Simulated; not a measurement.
Single-point calculation of B2SiH6

- system: B2SiH6
- method: RKS PBE0-D4/def2-TZVPP

The geometry comes from this level: PBE0-D4/def2-TZVP.

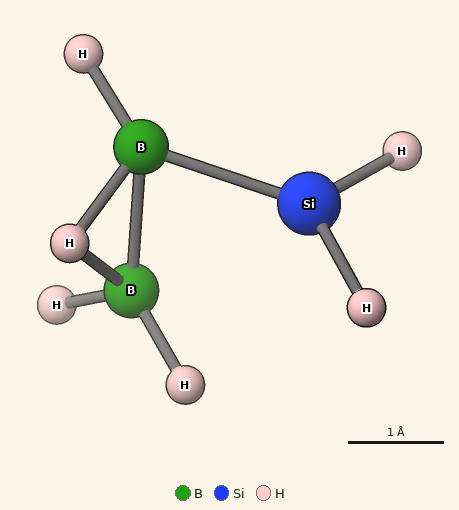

**Figure 1.** The input geometry (ball-and-stick view, seen at a tilt). Bond lengths as drawn: B–B 1.67 Å, B–H 1.18 to 1.36 Å, B–Si 1.87 Å and H–Si 1.48 Å.

Input:
```yaml
crystal:
  periodic: [false, false, false]
  atoms:
    - {symbol: B, position_ang: [0.334057, -0.774788, 0.419678]}
    - {symbol: B, position_ang: [0.389698, 0.889956, 0.491268]}
    - {symbol: Si, position_ang: [-0.822435, 0.578816, -0.894054]}
    - {symbol: H, position_ang: [-2.272211, 0.774194, -0.648128]}
    - {symbol: H, position_ang: [-0.593281, 0.002220, -2.235383]}
    - {symbol: H, position_ang: [0.502077, 1.584852, 1.442687]}
    - {symbol: H, position_ang: [0.318934, -1.441368, -0.584548]}
    - {symbol: H, position_ang: [1.404011, 0.062959, 0.299101]}
    - {symbol: H, position_ang: [0.424949, -1.380458, 1.444560]}
basis:
  gaussian: {orbitals: def2-TZVPP}
hamiltonian: {xc: pbe0, dispersion: d4}
output: {orbitals: {seedname: orbitals}}
```

Command:
```bash
dft run in.yaml --threads 2 --pin off --events-out ev --progress --plain --max-ram 4352MiB
```

The program's output:
```
Functional definition: PBE0
  name "PBE0"
  cite "Adamo & Barone, J. Chem. Phys. 110, 6158 (1999) doi:10.1063/1.478522"
  cite "Perdew, Burke & Ernzerhof, Phys. Rev. Lett. 77, 3865 (1996) doi:10.1103/PhysRevLett.77.3865"
  parent pbe
  parameter a = 0.25
  parameter kappa = 0.804
  parameter beta = 0.06672455060314922
  exchange = (1 - a)*pbe_x(kappa = kappa, mu = beta*pi^2/3) + a*exact_x
  correlation = pbe_c(beta = beta)
983 factors; their error is unknown
mean field evaluation 1: about -9316.5675 eV, gradient 3.8e1 eV
mean field evaluation 2: about -9312.2444 eV, gradient 5.0e1 eV
mean field evaluation 4: about -9321.2723 eV, gradient 2.7e0 eV
mean field evaluation 8: about -9321.2945 eV, gradient 3.7e-2 eV
mean field evaluation 16: about -9321.3073 eV, gradient 7.0e-5 eV
mean field -9321.30728229 eV, -342.5517244150 hartree, gradient 7.0e-5 eV, S^2 0.000000; 0 other end points of the search recorded, 0 dependent functions left out
reference -9321.30731666 eV, -342.5517256782 hartree; 15, 15 occupied and 173, 173 virtual orbitals, 983 factors
Total energy: -9321.43140348 eV, -342.5562857847 hartree
```

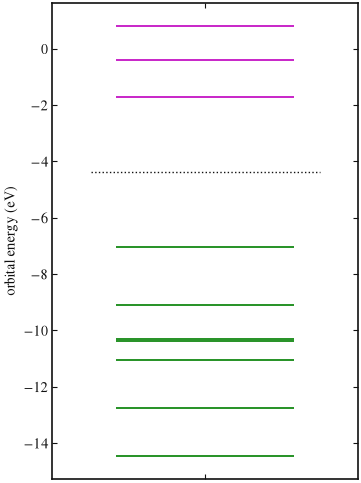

**Figure 2.** Orbital energies near the frontier; the dotted line parts filled from empty levels, and levels within 0.02 eV of each other stand side by side. Highest filled −7.04 eV, lowest empty −1.71 eV, 5.33 eV apart.

Summary:

```json
{"quantity": "outcome", "value": "converged"}
{"quantity": "total energy", "value": "−9321.4314 eV"}
{"quantity": "mean-field energy", "value": "−9321.3073 eV"}
{"quantity": "dispersion energy", "value": "−0.1241 eV"}
{"quantity": "SCF solution under orbital rotations", "value": "stable"}
{"quantity": "HOMO", "value": "−7.04 eV"}
{"quantity": "LUMO", "value": "−1.71 eV"}
{"quantity": "hardware", "value": "2 threads of Arm Neoverse V2, 23 GiB of memory available, shared host"}
{"quantity": "wall time", "value": "2.1 s (CPU time 3.9 s)"}
{"quantity": "peak memory", "value": "0.36 GiB"}
```
